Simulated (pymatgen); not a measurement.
# NbB₂: neutron powder diffraction

NbB₂ (space group P6/mmm, No. 191); a = 3.086 Å and c = 3.306 Å. The neutron powder pattern was calculated from the crystal structure from 0° to 90° for neutrons of 1.225 Å (kinematic theory, the nuclei alone scatter, the atoms at rest). Lines under 1 % of the strongest are left out. Each line is drawn as a peak 0.36° wide.

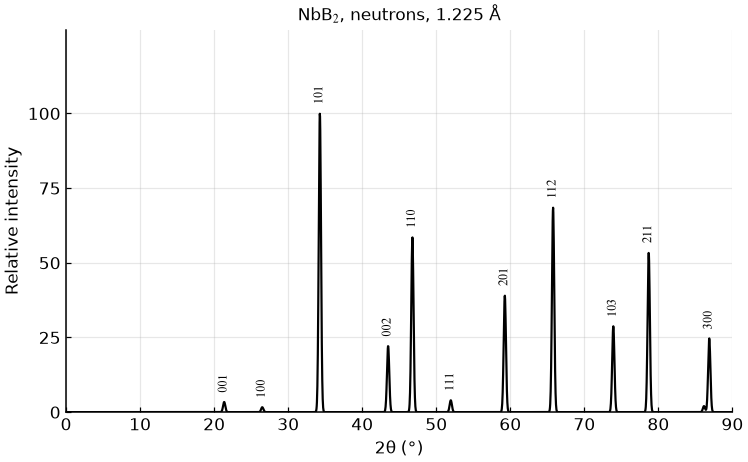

The highest line, (101), stands at 2θ = 34.28° (d = 2.078 Å). The next strongest, (112) at 65.78°, reaches 68 % of it. The first line, (001) at 21.35°, comes from the widest-spaced planes that reflect noticeably, 3.306 Å apart. (101) gathers 12 equivalent planes, which helps it to its height in a powder.

The nine strongest lines:

| 2θ (°) | d (Å) | hkl | planes | relative intensity |
| --- | --- | --- | --- | --- |
| 34.28 | 2.078 | 101 | 12 | 100 |
| 43.50 | 1.653 | 002 | 2 | 22 |
| 46.78 | 1.543 | 110 | 6 | 59 |
| 51.96 | 1.398 | 111 | 12 | 4 |
| 59.26 | 1.239 | 201 | 12 | 39 |
| 65.78 | 1.128 | 112 | 12 | 68 |
| 73.91 | 1.019 | 103 | 12 | 29 |
| 78.70 | 0.966 | 211 | 24 | 53 |
| 86.87 | 0.891 | 300 | 6 | 25 |

Measured cost: 1.4 s on 1 thread of Arm Neoverse V1, shared host (pymatgen, neutron powder pattern, NbB2).
